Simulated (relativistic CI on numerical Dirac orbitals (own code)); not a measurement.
**Run report: Mg⁵⁺, relativistic CI calculation**

Mg⁵⁺. Computed at this level: Dirac-Coulomb-Breit CI, KLI orbitals optimised for each configuration, model QED (radiative potential, 1s self-energy scaled to tabulated hydrogen-like ionisation energies), configuration energies shifted to the measured levels that pair with them (semi-empirical) (relativistic CI on numerical Dirac orbitals, in-house).

## Input
```
atom Mg  Z=12  charge=5  electrons=7
nucleus A=24  rms_radius_fm=3.0570
hamiltonian dirac-coulomb  breit=on  qed=on  c_scale=1
orbitals kli  potential=per-configuration
slater_scale 1
correlation fit
mixing on
configurations
  [He] 2s2 2p3
  [He] 2s 2p4
  [He] 2p5
  [He] 2s2 2p2 3s
  [He] 2s2 2p2 3d
  [He] 2s 2p3 3s
  [He] 2s2 2p2 4s
  [He] 2s 2p3 3p
  [He] 2s2 2p2 4d
  [He] 2s 2p3 3d
  [He] 2s2 2p2 5s
  [He] 2s 2p3 4s
  [He] 2s2 2p2 5d
  [He] 2s2 2p2 3p
  [He] 2p4 3s
  [He] 2p4 3p
  [He] 2p4 3d
  [He] 2s2 2p2 4p
  [He] 2s2 2p2 4f
  [He] 2s2 2p 3s2
  [He] 2s2 2p 3s 3p
  [He] 2s2 2p 3p2
  [He] 2s2 2p 3s 3d
  [He] 2s 2p3 4p
  [He] 2s2 2p 3p 3d
  [He] 2s 2p3 4d
  [He] 2s 2p3 4f
  [He] 2s 2p2 3s2
  [He] 2s2 2p 3d2
  [He] 2s 2p2 3s 3p
end
```

Hardware: 1 thread of Arm Neoverse N1, 90 GiB of memory available, shared host.

The run was one of a batch that the task file lists, launched with:
```bash
python <driver script> task.json out
```

The program writes its results to a structured record and prints no log; tables and figures of this report are taken from that record.

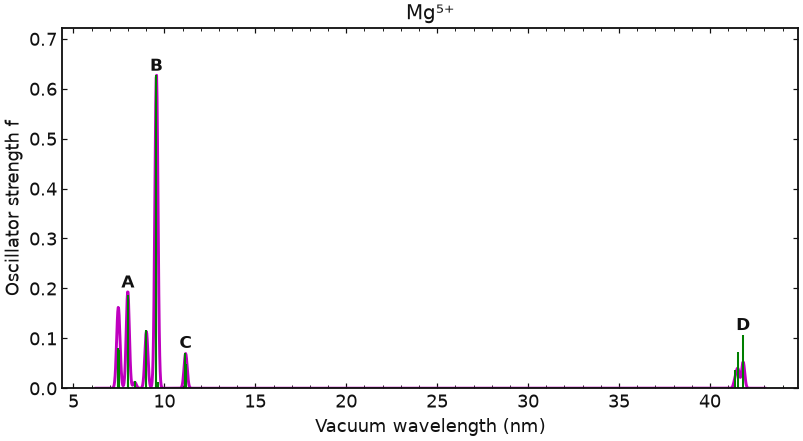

Fig. 1: Absorption lines from the lowest level (oscillator strengths f) for Mg VI (Mg⁵⁺). The envelope is a Gaussian of full width 0.2 nm, scaled to the tallest stick. A: 2s² 2p² 4d ⁴P₅/₂ ← 2s² 2p³ ⁴S°₃/₂, 7.988 nm, f = 0.19; B: 2s² 2p² 3d ⁴P₅/₂ ← 2s² 2p³ ⁴S°₃/₂, 9.564 nm, f = 0.63; C: 2s² 2p² 3s ⁴P₅/₂ ← 2s² 2p³ ⁴S°₃/₂, 11.16 nm, f = 0.071; D: 2s 2p⁴ ⁴P₅/₂ ← 2s² 2p³ ⁴S°₃/₂, 41.83 nm, f = 0.11. The strongest, B, lies in the soft X-ray region.

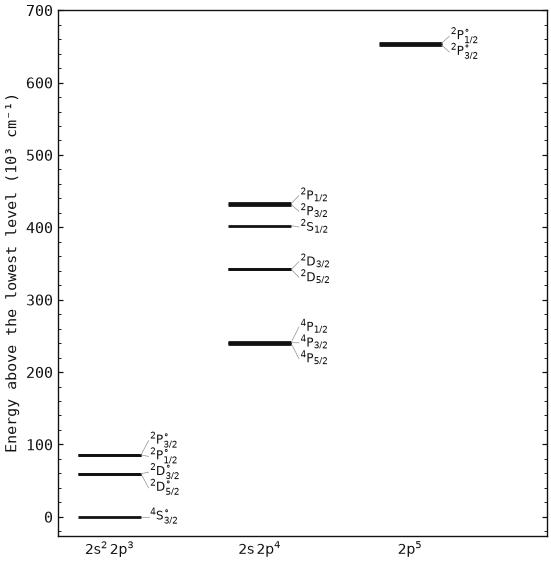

Fig. 2: Level diagram of Mg⁵⁺ (magnesium, Z = 12). The lowest level is 2s² 2p³ ⁴S°₃/₂. The first excited level, 2s² 2p³ ²D°₅/₂, lies at 59,500 cm⁻¹. The lowest level of opposite parity, 2s 2p⁴ ⁴P₅/₂, is at 239,000 cm⁻¹. The levels are close to LS coupling (mean leading weight 99 % in LS and 71 % in jj).

```csv
Configuration,Level,E (cm⁻¹),Landé g,Lifetime (s; – stable or not computed)
2s² 2p³,⁴S°₃/₂,0,2.001,–
2s² 2p³,²D°₅/₂,"59,500",1.200,1.9×10²
2s² 2p³,²D°₃/₂,"59,510",0.802,7.4×10⁰
2s² 2p³,²P°₁/₂,"85,600",0.665,1.4×10⁻¹
2s² 2p³,²P°₃/₂,"85,710",1.331,5.7×10⁻²
2s 2p⁴,⁴P₅/₂,"239,100",1.601,3.7×10⁻¹⁰
2s 2p⁴,⁴P₃/₂,"240,700",1.734,3.6×10⁻¹⁰
2s 2p⁴,⁴P₁/₂,"241,600",2.669,3.5×10⁻¹⁰
2s 2p⁴,²D₅/₂,"341,700",1.200,1.3×10⁻¹⁰
2s 2p⁴,²D₃/₂,"341,800",0.799,1.3×10⁻¹⁰
2s 2p⁴,²S₁/₂,"402,100",1.999,6.3×10⁻¹¹
2s 2p⁴,²P₃/₂,"431,200",1.333,2.8×10⁻¹¹
2s 2p⁴,²P₁/₂,"433,100",0.669,2.8×10⁻¹¹
2p⁵,²P°₃/₂,"651,900",1.334,4.9×10⁻¹¹
2p⁵,²P°₁/₂,"654,500",0.665,4.9×10⁻¹¹
```

## Results in brief

```
           quantity                        value
            outcome                    converged
       lowest level               2s² 2p³ ⁴S°₃/₂
first excited level  2s² 2p³ ²D°₅/₂, 59,500 cm⁻¹
    levels computed                          877
     SCF iterations                          259
          wall time                        6.1 s
```

## Notes

Limits: shifts are fitted to measured levels, configurations with none paired borrow a shift and can be misplaced by tens of thousands of cm⁻¹; one shift a configuration: terms inside it, and wavelengths, can be off by thousands of cm⁻¹; only a limited list of configurations is included, so lower levels can be missing; only lines among the lowest 400 of 877 levels are drawn, so those from 2s 2p³ 4p, 2s 2p³ 4f and 2s 2p³ 4d are incomplete.
